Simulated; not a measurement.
# Settings and their price: generalised stacking fault on (110) of BePd (80 atoms)

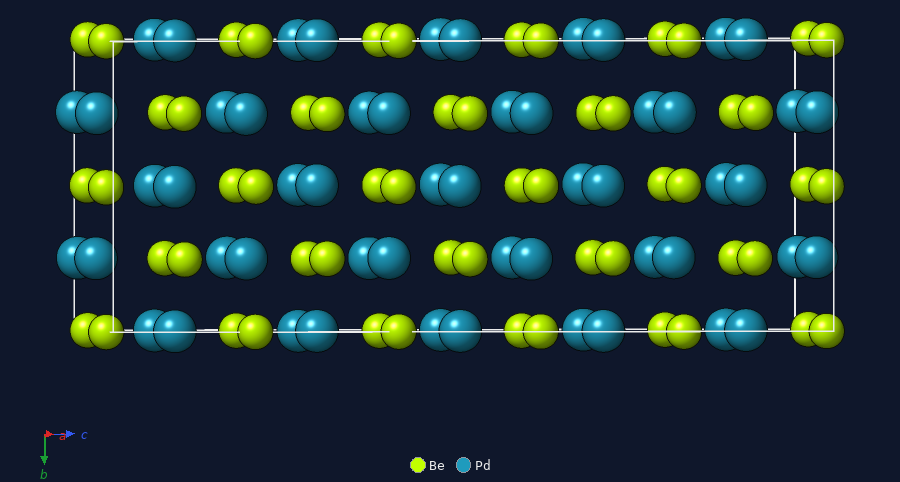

The cell (beryllium green, palladium blue). Some periodic images of atoms are drawn too.

The cell holds 80 atoms: 40 Be and 40 Pd. Its edges and angles: a = 5.626 Å, b = 7.956 Å, c = 19.913 Å, α = 90.0°, β = 87.3°, γ = 90.0°. It derives from BePd (CsCl-type). CsCl-type BePd (a = 2.813 Å), cell with z along [110], 2 x 2 x 5 periods; the third cell vector is tilted by 0.333 of [001] and lengthened by 0 Å, so the cell holds one fault; displaced by a Gaussian of 0.01 Å.

Geometry: as in the input.

Reference run: Kohn-Sham DFT, PBE, PAW (set soft_2), plane waves, cutoff 420 eV, k-mesh 4×3×1, cold smearing of 0.15 eV.

| Property | Result |
| --- | --- |
| r.m.s. force component | 0.4282 eV/Å |
| pressure | 4.532 GPa |
| spacing of highest filled and lowest empty level | 0.0025 eV |
| SCF cycles | 9 |
| time | 48 s on 8 threads of Intel Xeon 6975P-C (Granite Rapids), shared host |

Q: Estimate how much each variant changes the results, and its time and memory.
- support functions high
- spin polarised
- cutoff 300 eV
- accuracy high
- k-mesh 5×4×2
- support functions low
- cutoff 500 eV
- Γ point alone

Differences are against the plane-wave reference (Kohn-Sham DFT, PBE, PAW (set soft_2), plane waves), whose r.m.s. force component is 0.428 eV/Å. Energies are set beside the reference only for runs with its functional, potentials and electron count. The program adds a Pulay correction for the finite basis to its stress, so pressure follows the cutoff otherwise than in a code without one. Times are for 8 threads of Intel Xeon 6975P-C (Granite Rapids), shared host. The reference's time includes the DOS, ELF and grids, which some other runs skip.

| run | Δ force, r.m.s. (meV/Å) | share of r.m.s. force (%) | Δ energy (meV/atom) | Δ pressure (GPa) | cycles | time | host memory (GiB) |
| --- | --- | --- | --- | --- | --- | --- | --- |
| reference | - | - | - | - | 9 | 48 s | 9.6 |
| support functions high ¶ | 0.183 | 0.0427 | -1.71 | -0.0136 | 38 | 6.1 min | 5.5 |
| spin polarised § | 0.014 | 0.0032 | 0 | 0 | 16 | 99 s | 9.8 |
| cutoff 300 eV | 4.35 | 1.02 | 101 | -0.0085 | 9 | 32 s | 7.7 |
| accuracy high | 0.01 | 0.0023 | 0 | 0 | 11 | 51 s | 9.2 |
| k-mesh 5×4×2 | 8.91 | 2.08 | -1.46 | 0.0923 | 9 | 2.5 min | 11 |
| support functions low | 0.592 | 0.138 | -1.61 | 0.025 | 14 | 74 s | 2.9 |
| cutoff 500 eV | 0.109 | 0.0254 | -1.20 | -0.0171 | 9 | 58 s | 9.6 |
| Γ point alone | 162 | 37.9 | 272 | 2.82 | 10 | 4.4 s | 1.5 |

§ No starting moments were typed, so this run doesn't test for magnetism. ¶ The program warns that the support functions of this run were not fully converged.

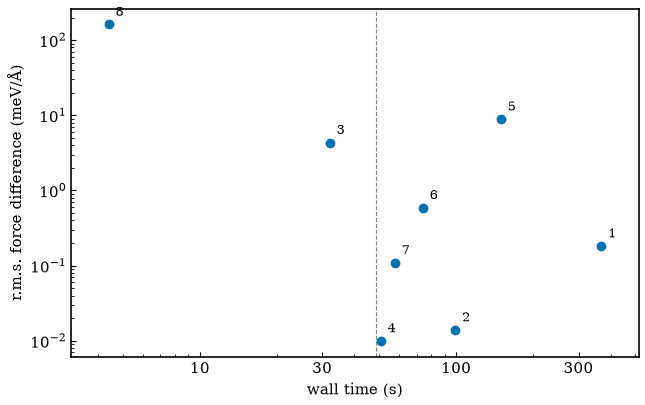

Force difference from the reference against wall time; the dashed line marks the reference's time. Points: 1 support functions high; 2 spin polarised; 3 cutoff 300 eV; 4 accuracy high; 5 k-mesh 5×4×2; 6 support functions low; 7 cutoff 500 eV; 8 Γ point alone.

Among numerical settings the force difference runs from 0.01 meV/Å (accuracy high) to 162 meV/Å (Γ point alone). The tighter setting k-mesh 5×4×2 moves forces by 2.1 %, so the reference isn't converged in that respect. At 80 atoms the fastest of the runs at a preset level, support functions low, takes roughly 1.5 times the time of plane waves (whose run also made extra analyses, so the like-for-like ratio is larger), in 14 SCF cycles against 9. Differences between support functions and plane waves include what basis error the plane-wave run still has. The cell is under 6 Å thick along one periodic direction, so every atom has periodic images of itself close by, which move with it.

[Hosts, paths, dates, database ids (printed as entryN), source tags and the programs' standing remarks are cut or masked in the printed files.]
